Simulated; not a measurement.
# Se on the N site in Al₃GaN₄: how the atoms around it move

Se on the N site in Al₃GaN₄, a crystal with space group Pm: neutral, in a supercell of 32 atoms whose total spin moment was set to 1 μB. The atoms were relaxed with r²SCAN.

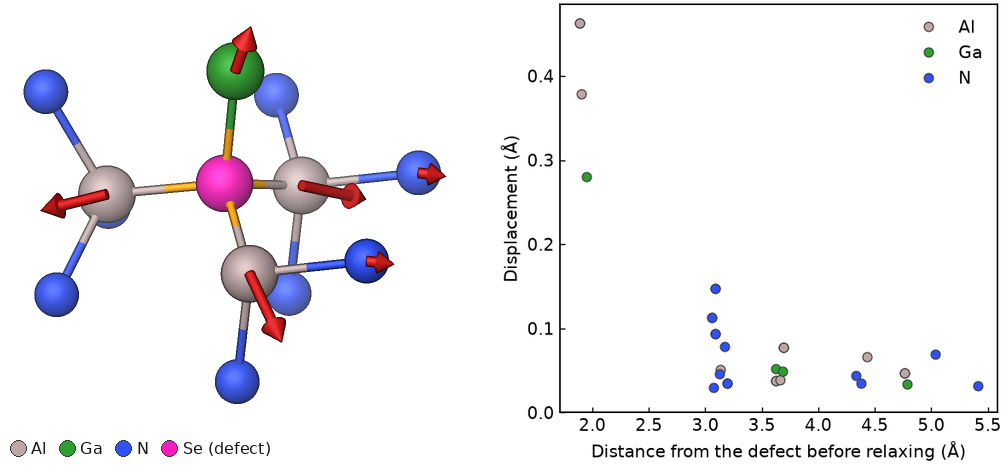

Left: the surroundings of the defect before relaxing, with arrows 3 times as long as the displacements. Right: how far each other atom moves.

The nearest neighbours of the Se atom are three Al and one Ga. Their distance from it grows from 1.91 to 2.30 Å on average. The largest displacement of another atom is 0.46 Å; beyond 3.1 Å, half the shortest distance between a defect and its periodic image, no atom moves by more than 0.08 Å.

The run (relaxation of atoms, r2SCAN, spin-polarised, Al12Ga4SeN15, 32 atoms, k-mesh 2×2×2, cutoff 500 eV) took 2 min on 4 threads of Intel Xeon Platinum 8488C (Sapphire Rapids), shared host.
